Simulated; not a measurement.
# V_Cl in SrClF: formation energy and charge states

A Cl vacancy (V_Cl) in SrClF (P4/nmm), in a supercell of 108 atoms, by LDA. Formation energies are given with chemical potentials of the pure elements. For Cl this is the Cl-rich limit, where the defect costs the most; other conditions shift all charge states alike. The solid line is the lowest formation energy, dotted lines continue each charge state, and the slope is the charge.

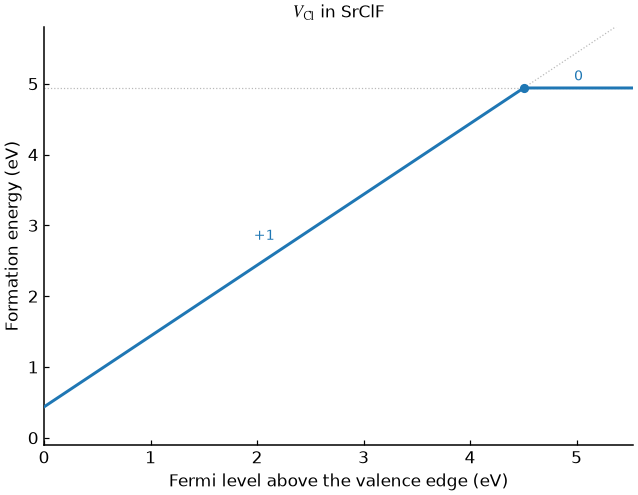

## Exercises

1. Which charge state is the lowest with the Fermi level 4.4 eV above the valence edge, and what does the defect cost there?
2. Where is the level ε(+1/0)?
3. Does it act as a donor or an acceptor when the Fermi level is in the middle of the gap?

## Answers

1. +1, at 4.84 eV.
2. 4.50 eV above the valence edge, which is 1.03 eV below the conduction edge.
3. As a donor: it is positively charged.

Charge states from +1 to 0 were run. Charged states carry corrections for the periodic images and the potential's zero, of up to 0.10 eV. LDA gives a gap of 5.53 eV, probably less than the measured one, and it can misplace deep levels by an eV or more. The host's structure is taken as given; whether SrClF has it at room conditions isn't tested.

Values given without a source come from calculations.

Measured cost of this study's runs, whether or not they are used above, all on 4 threads of Arm Neoverse V1, shared host:

| run | level | formula | atoms | charge | k-mesh | cutoff | runs | wall time |
| --- | --- | --- | --- | --- | --- | --- | --- | --- |
| SCF | LDA | SrClF | 6 | 0 | 7×7×4 | 420 eV | 1 | 1.5 s |
| SCF | LDA | SrClF | 108 | 0 | 1×1×1 | 420 eV | 1 | 23 s |
| relaxation of atoms | LDA | SrClF | 108 | 0 | 1×1×1 | 420 eV | 2 | 37 s to 1.8 min each |
| relaxation of atoms | LDA | Sr36Cl35F36 | 107 | +1 | 1×1×1 | 420 eV | 1 | 2.4 min |
| relaxation of atoms | LDA, spin-polarised | Sr36Cl35F36 | 107 | 0 | 1×1×1 | 420 eV | 1 | 5.1 min |
| relaxation of atoms | LDA | SrClF | 6 | 0 | 3×3×2 | 420 eV | 1 | 0.91 s |
| SCF | LDA | Sr36Cl35F36 | 107 | +1 | 1×1×1 | 420 eV | 1 | 53 s |
| SCF | LDA, spin-polarised | Sr36Cl35F36 | 107 | 0 | 1×1×1 | 420 eV | 1 | 2 min |
| SCF and fields at the nuclei | LDA, spin-polarised | Sr36Cl35F36 | 107 | 0 | 1×1×1 | 420 eV | 1 | 2.2 min |
| SCF and bands | LDA | SrClF | 6 | 0 | 3×3×2 | 420 eV | 1 | 3.6 s |
| place-levels (post-processing) | LDA | Sr36Cl35F36 | 107 | 0 | – | – | 1 | 0.27 s |

Each time is that of one step. Some steps read the files of earlier runs, which need not all be listed here.
